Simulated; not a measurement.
# Formation energy of V_O in SiO₂

An O vacancy (V_O) in SiO₂ (P3₁21), in a supercell of 72 atoms, by PBE. Formation energies are given under Si-rich conditions. Each straight piece belongs to one charge state, whose charge is the slope; dots mark the transition levels.

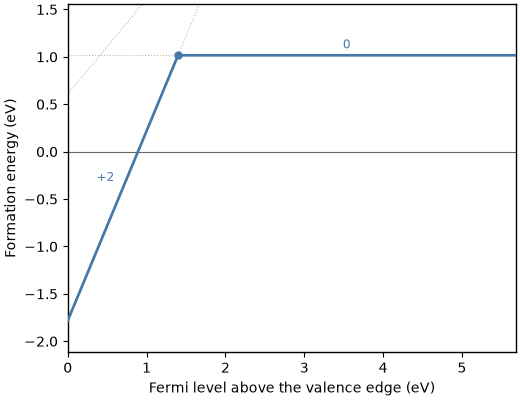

As the Fermi level rises through the gap, the lowest state goes +2 → 0. The transition level is ε(+2/0) = 1.40 eV above the valence edge. +1 is never the lowest state: the defect goes from +2 straight to 0, which is called negative-U behaviour. The formation energy is negative below about 0.9 eV; the crystal would take up the defect until the Fermi level leaves that range.

Charge states from +2 to 0 were run. Charged states carry corrections for the periodic images and the potential's zero, of up to 0.97 eV. PBE gives a gap of 5.68 eV, probably less than the measured one, and it can misplace deep levels by an eV or more. Each limit is set by that element alone; where another compound of these elements is stable, the true range is narrower.

Unless a measurement is named, the values are calculated.

Wall times in the study that this comes from, which may hold more runs than are used here, all on 4 threads of Arm Neoverse V1, shared host:

| run | level | formula | atoms | charge | k-mesh | cutoff | runs | wall time |
| --- | --- | --- | --- | --- | --- | --- | --- | --- |
| relaxation of atoms | PBE | Si24O47 | 71 | 0 | 1×1×1 | 420 eV | 1 | 52 s |
| relaxation of atoms | PBE, spin-polarised | Si24O47 | 71 | +1 | 1×1×1 | 420 eV | 1 | 2.5 min |
| relaxation of atoms | PBE | Si24O47 | 71 | +2 | 1×1×1 | 420 eV | 1 | 2.3 min |
| relaxation of atoms | PBE | SiO2 | 18 | 0 | 2×2×1 | 420 eV | 1 | 1.4 s |
| SCF, from a saved state | PBE | Si24O47 | 71 | 0 | 1×1×1 | 420 eV | 3 | 5.8 to 10 s each |
| SCF and fields at the nuclei, from a saved state | PBE, spin-polarised | Si24O47 | 71 | +1 | 1×1×1 | 420 eV | 1 | 16 s |
| SCF, from a saved state | PBE | Si24O47 | 71 | +2 | 1×1×1 | 420 eV | 1 | 5.7 s |
| SCF | PBE | SiO2 | 18 | 0 | 2×2×1 | 420 eV | 1 | 1 s |
| SCF and bands | PBE | SiO2 | 9 | 0 | 7×7×5 | 420 eV | 1 | 17 s |
| place-levels (post-processing) | PBE | Si24O47 | 71 | 0 | – | – | 1 | 0.32 s |

Each time is that of one step. Some steps read the files of earlier runs, which need not all be listed here.
